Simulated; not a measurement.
Consider EuCd2P2, space group P-3m1.

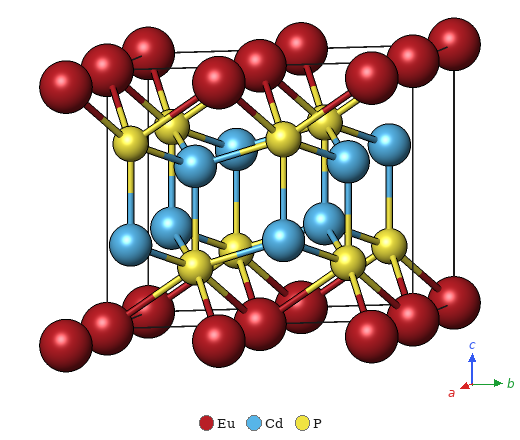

The structure (europium red, cadmium blue, phosphorus yellow). Bonds to atoms that aren't drawn are left out. 2×1×1 cells are drawn. Some periodic images of atoms are drawn too.

```xyz
10
Lattice="4.3397 0.0000 0.0000 -4.3397 7.5166 0.0000 0.0000 0.0000 7.1326" Properties=species:S:1:pos:R:3 pbc="T T T"
Eu    0.0000    0.0000    0.0000
Eu   -2.1699    3.7583    0.0000
Cd    2.1699    1.2528    2.5791
Cd    0.0000    5.0111    2.5791
Cd    0.0000    2.5055    4.5535
Cd   -2.1699    6.2639    4.5535
P     2.1699    1.2528    5.3707
P     0.0000    5.0111    5.3707
P     0.0000    2.5055    1.7620
P    -2.1699    6.2639    1.7620
```

Method: PBEsol with U = 7.8 eV on Eu f; plane-wave spin-polarised DFT, collinear, default PAW files, self-consistent single point. Settings: cutoff 420 eV, 10×5×6 k-mesh, Fermi-Dirac occupations, smearing width 0.15 eV, initial order antiferro q=(0,1/2,0) +-, supercell matrix ([1, 0, 0], [0, 2, 0], [0, 0, 1]), start orbitals atoms, PAW set soft 2, starting moments 7 -7 0 0 0 0 0 0 0 0 μB. Functional: PBEsol with U = 7.8 eV on Eu f. The cell is a computed entry of a database, at its computed volume; whether it is the phase that this substance takes at low temperature was not checked, so the results belong to this structure alone. The 4f shell is half filled, so it carries no orbital moment to first order.

**Question.** Give the site moment at this level of theory.

By Hund's rule a half-filled 4f shell holds seven parallel spins, so Eu carries about 7 μB. Opposed moments of equal size cancel, so the cell has no net moment. Symmetry leaves 3 kinds of site among the 10 atoms, and equivalent atoms carry values of equal size. Of the site moment by atom, the largest in size is 6.90 μB, on Eu1.

Site moment by atom:

| atom | site moment (μB) |
| --- | --- |
| Eu1 | 6.90 |
| Eu2 | -6.90 |
| Cd3 | 0.00 |
| Cd4 | 0.00 |
| Cd5 | 0.00 |
| Cd6 | 0.00 |
| P7 | -0.01 |
| P8 | 0.01 |
| P9 | 0.01 |
| P10 | -0.01 |

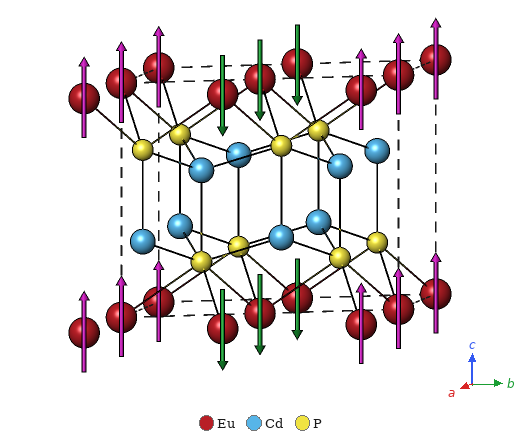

Site moment as arrows, the longest 6.90 μB. Up and down stand for the sign. Arrows give size and sign along the axis of quantisation, drawn up and down the page. The two directions have two colours.

Run time: 2.7 min on 4 threads of Arm Neoverse V2, shared host (SCF, PBEsol+U, spin-polarised, EuCd2P2, 10 atoms, k-mesh 10×5×6, cutoff 420 eV).

[Logs and program files are shortened in this print: banners, set-up blocks, solver, clock and traceback lines can be left out without a mark of their own.]

[Logs are printed without paths, hosts, clocks, repeated set-up lines and the standing remarks that a program may print on its own settings, such as how far it seeks lower states.]

[Hosts, paths, dates, database ids (printed as entryN), source tags and the programs' standing remarks are cut or masked in the printed files.]

[Where a cell is said to come from a database of computed structures, the database is the Materials Project.]
